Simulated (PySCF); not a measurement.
CO2: energy and gradient calculation

- system: CO2, SMILES O=C=O
- method: TPSSh/def2-SVP, RKS (PySCF 2.14.0)

The geometry comes from this level: PBE0-D4/def2-TZVP. Figures and captions count atoms from 1; the log counts them from 0 in places.

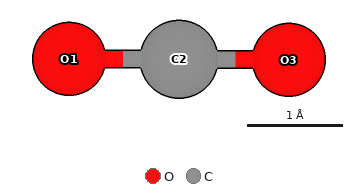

*The structure (ball-and-stick view, seen on its broad side; atoms are numbered from 1 in the order of the input).*

## The input (input.py)
```python
import pyscf.grad
from pyscf import gto, dft

mol = gto.M(
    atom=[
    ('O', (0.371620, -1.091900, 0.088230)),
    ('C', (0.000120, 0.000050, 0.000070)),
    ('O', (-0.371750, 1.091850, -0.088290)),
],
    verbose=4,
    basis='def2-svp',
    max_memory=1860,
)

mf = dft.RKS(mol)
mf.xc = 'tpssh'
mf.conv_tol = 1e-10
mf.grids.level = 5
mf.kernel()
if not mf.converged:
    mf = mf.newton().run(mf.mo_coeff, mf.mo_occ)

energy = mf.e_tot
print(f'total energy: {energy:.8f} hartree')
grad = mf.Gradients().kernel()
mf.analyze()
```

Machine: 1 thread of Intel Xeon @ 2.50GHz (Skylake/Cascade Lake), 189 GiB of memory available, shared host.

Launch command:
```bash
OMP_NUM_THREADS=1 python input.py
```

## Log
```
PySCF version 2.14.0

[INPUT] num. atoms = 3
[INPUT] num. electrons = 22
[INPUT] charge = 0
[INPUT] spin (= nelec alpha-beta = 2S) = 0
[INPUT] symmetry False subgroup None
[INPUT] Mole.unit = angstrom
[INPUT] Symbol           X                Y                Z      unit          X                Y                Z       unit  Magmom
[INPUT]  1 O      0.371620000000  -1.091900000000   0.088230000000 AA    0.702260022411  -2.063391955413   0.166730535970 Bohr   0.0
[INPUT]  2 C      0.000120000000   0.000050000000   0.000070000000 AA    0.000226767135   0.000094486306   0.000132280829 Bohr   0.0
[INPUT]  3 O     -0.371750000000   1.091850000000  -0.088290000000 AA   -0.702505686807   2.063297469106  -0.166843919538 Bohr   0.0

nuclear repulsion = 58.5547118769778
number of shells = 18
number of NR pGTOs = 72
number of NR cGTOs = 42
basis = def2-svp
ecp = {}

******** <class 'pyscf.dft.rks.RKS'> ********
method = RKS
initial guess = minao
damping factor = 0
level_shift factor = 0
DIIS = <class 'pyscf.scf.diis.CDIIS'>
diis_start_cycle = 1
diis_space = 8
diis_damp = 0
SCF conv_tol = 1e-10
SCF conv_tol_grad = None
SCF max_cycles = 50
direct_scf = True
direct_scf_tol = 1e-13
XC library pyscf.dft.libxc version 7.0.0
    S. Lehtola, C. Steigemann, M. J.T. Oliveira, and M. A.L. Marques.,  SoftwareX 7, 1–5 (2018)
XC functionals = tpssh
radial grids:
    Treutler-Ahlrichs [JCP 102, 346 (1995); DOI:10.1063/1.469408] (M4) radial grids

becke partition: Becke, JCP 88, 2547 (1988); DOI:10.1063/1.454033
pruning grids: <function nwchem_prune>
grids dens level: 5
symmetrized grids: False
atomic radii adjust function: <function treutler_atomic_radii_adjust>
small_rho_cutoff = 0
Set gradient conv threshold to 1e-05
Initial guess from minao.
tot grids = 128936
init E= -188.928555284477
  HOMO = -0.42613006214603  LUMO = -0.0111583199179318  gap/eV = 11.29196
cycle= 1 E= -188.296845950119  delta_E= 0.632  |g|= 0.901  |ddm|= 2.29
  HOMO = -0.249635087765541  LUMO = 0.047507135503799  gap/eV = 8.08565
cycle= 2 E= -187.936897613383  delta_E= 0.36  |g|= 1.66  |ddm|= 1.49
  HOMO = -0.341931939687042  LUMO = 0.0371766269172497  gap/eV = 10.31607
cycle= 3 E= -188.444344517314  delta_E= -0.507  |g|= 0.0479  |ddm|= 1.02
  HOMO = -0.355100492872467  LUMO = 0.02110890910099  gap/eV = 10.23718
cycle= 4 E= -188.444883090765  delta_E= -0.000539  |g|= 0.0159  |ddm|= 0.0653
  HOMO = -0.351741473071758  LUMO = 0.0250539880486313  gap/eV = 10.25313
cycle= 5 E= -188.444937971094  delta_E= -5.49e-05  |g|= 0.00163  |ddm|= 0.0141
  HOMO = -0.351752150560465  LUMO = 0.025177919836263  gap/eV = 10.25679
cycle= 6 E= -188.444938376963  delta_E= -4.06e-07  |g|= 0.000283  |ddm|= 0.000825
  HOMO = -0.351757141888252  LUMO = 0.0251839401708073  gap/eV = 10.25709
cycle= 7 E= -188.444938360847  delta_E= 1.61e-08  |g|= 0.000397  |ddm|= 0.000365
  HOMO = -0.351758034178831  LUMO = 0.0251849349608163  gap/eV = 10.25714
cycle= 8 E= -188.444938392089  delta_E= -3.12e-08  |g|= 6.91e-06  |ddm|= 0.000242
  HOMO = -0.351758298371102  LUMO = 0.0251850438385801  gap/eV = 10.25715
cycle= 9 E= -188.444938392097  delta_E= -7.62e-12  |g|= 3.61e-07  |ddm|= 4.48e-06
  HOMO = -0.351758343389201  LUMO = 0.0251850586696519  gap/eV = 10.25715
```

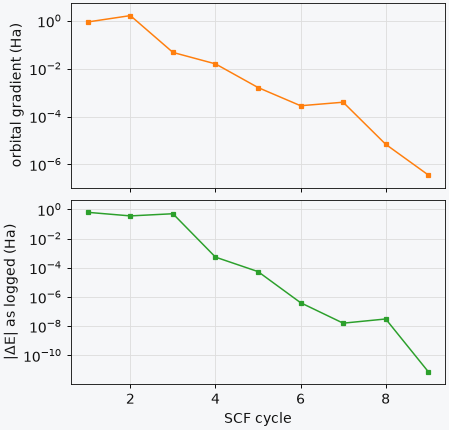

*Convergence of the self-consistent field: orbital gradient and size of the energy change against the SCF cycle.*

The residual falls almost steadily, with no more than small rises.

```
Extra cycle  E= -188.444938392097  delta_E= -4.26e-13  |g|= 6.7e-07  |ddm|= 6.22e-07
converged SCF energy = -188.444938392097
total energy: -188.44493839 hartree

******** <class 'pyscf.grad.rks.Gradients'> for <class 'pyscf.dft.rks.RKS'> ********
unit = Eh/Bohr
grid_response = False
--------------- RKS gradients ---------------
         x                y                z
0 O    -0.0067702892     0.0198136140    -0.0016143003
1 C     0.0000392836     0.0000311672     0.0000226184
2 O     0.0067310049    -0.0198447788     0.0015916925
----------------------------------------------
**** SCF Summaries ****
Total Energy =                        -188.444938392097242
Nuclear Repulsion Energy =              58.554711876977791
One-electron Energy =                 -373.015929185791151
Two-electron Energy =                  126.016278916716118
Two-electron Coulomb Energy =          148.577128455012485
DFT Exchange-Correlation Energy =      -22.560849538296374
HOMO-LUMO gap [eV] =                    10.257152421115507
**** MO energy ****
MO #1   energy= -19.1390468880447  occ= 2
MO #2   energy= -19.1389912630923  occ= 2
MO #3   energy= -10.3039093620564  occ= 2
MO #4   energy= -1.12360856148047  occ= 2
MO #5   energy= -1.08383554642831  occ= 2
MO #6   energy= -0.529614356996159 occ= 2
MO #7   energy= -0.49655793687393  occ= 2
MO #8   energy= -0.496557894700252 occ= 2
MO #9   energy= -0.490605726118401 occ= 2
MO #10  energy= -0.351758376702595 occ= 2
MO #11  energy= -0.351758343389201 occ= 2
MO #12  energy= 0.0251850586696519 occ= 0
MO #13  energy= 0.0251853193609961 occ= 0
MO #14  energy= 0.0603597646139233 occ= 0
MO #15  energy= 0.346553386429217  occ= 0
MO #16  energy= 0.42251586891134   occ= 0
MO #17  energy= 0.422515919118368  occ= 0
MO #18  energy= 0.464514343261651  occ= 0
MO #19  energy= 0.760765943574101  occ= 0
MO #20  energy= 0.80393573934677   occ= 0
MO #21  energy= 0.900248462030433  occ= 0
MO #22  energy= 0.900248526005916  occ= 0
MO #23  energy= 1.08636093512176   occ= 0
MO #24  energy= 1.09214440443193   occ= 0
MO #25  energy= 1.09214453699159   occ= 0
MO #26  energy= 1.22763504081091   occ= 0
MO #27  energy= 1.50899907619193   occ= 0
MO #28  energy= 1.50899912584571   occ= 0
MO #29  energy= 1.55733494967802   occ= 0
MO #30  energy= 1.56005213345302   occ= 0
MO #31  energy= 1.5600524035923    occ= 0
MO #32  energy= 2.5384704372189    occ= 0
MO #33  energy= 2.53847055132313   occ= 0
MO #34  energy= 2.66285651007468   occ= 0
MO #35  energy= 2.66285662150508   occ= 0
MO #36  energy= 2.76284495370751   occ= 0
MO #37  energy= 2.76284596579564   occ= 0
MO #38  energy= 2.84404781959682   occ= 0
MO #39  energy= 3.54832360084162   occ= 0
MO #40  energy= 3.56077725599355   occ= 0
MO #41  energy= 3.56077769642284   occ= 0
MO #42  energy= 3.85514892413407   occ= 0
 ** Mulliken pop on meta-lowdin orthogonal AOs  **
 ** Mulliken pop  **
pop of  0 O 1s            1.99994
pop of  0 O 2s            1.64928
pop of  0 O 3s            0.01157
pop of  0 O 2px           1.55819
pop of  0 O 2py           1.49696
pop of  0 O 2pz           1.56572
pop of  0 O 3px           0.00314
pop of  0 O 3py           0.00560
pop of  0 O 3pz           0.00283
pop of  0 O 3dxy          0.00408
pop of  0 O 3dyz          0.00273
pop of  0 O 3dz^2         0.00199
pop of  0 O 3dxz          0.00033
pop of  0 O 3dx2-y2       0.00485
pop of  1 C 1s            1.99990
pop of  1 C 2s            0.74709
pop of  1 C 3s            0.01845
pop of  1 C 2px           0.84347
pop of  1 C 2py           0.86312
pop of  1 C 2pz           0.84104
pop of  1 C 3px           0.01013
pop of  1 C 3py           0.03604
pop of  1 C 3pz           0.00693
pop of  1 C 3dxy          0.00599
pop of  1 C 3dyz          0.00745
pop of  1 C 3dz^2         0.00075
pop of  1 C 3dxz          0.00091
pop of  1 C 3dx2-y2       0.00433
pop of  2 O 1s            1.99994
pop of  2 O 2s            1.64928
pop of  2 O 3s            0.01157
pop of  2 O 2px           1.55810
pop of  2 O 2py           1.49707
pop of  2 O 2pz           1.56570
pop of  2 O 3px           0.00314
pop of  2 O 3py           0.00560
pop of  2 O 3pz           0.00283
pop of  2 O 3dxy          0.00408
pop of  2 O 3dyz          0.00273
pop of  2 O 3dz^2         0.00199
pop of  2 O 3dxz          0.00033
pop of  2 O 3dx2-y2       0.00484
 ** Mulliken atomic charges  **
charge of    0O =     -0.30721
charge of    1C =      0.61440
charge of    2O =     -0.30720
Dipole moment(X, Y, Z, Debye):  0.00045,  0.00022,  0.00025
```

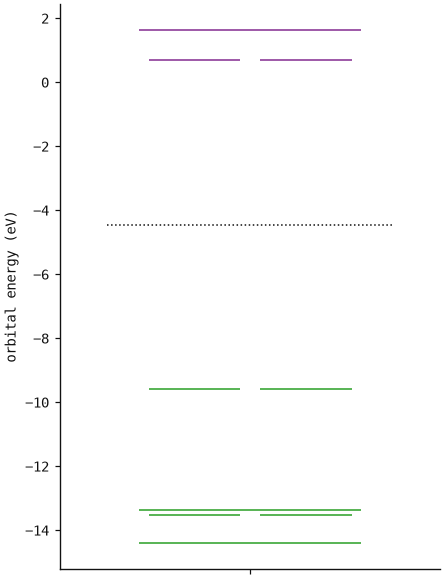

*Orbital energies near the frontier; the dotted line parts filled from empty levels, and levels within 0.02 eV of each other stand side by side.*

Highest filled −9.57 eV, lowest empty 0.69 eV, 10.26 eV apart.

## Key numbers

- outcome: converged
- total energy: −188.444938 hartree
- basis functions: 42
- largest force: 1.081 eV/Å
- HOMO: −9.57 eV
- LUMO: 0.69 eV
- dipole moment: 0.00 D
- wall time: 14 s
- peak memory: 0.45 GiB
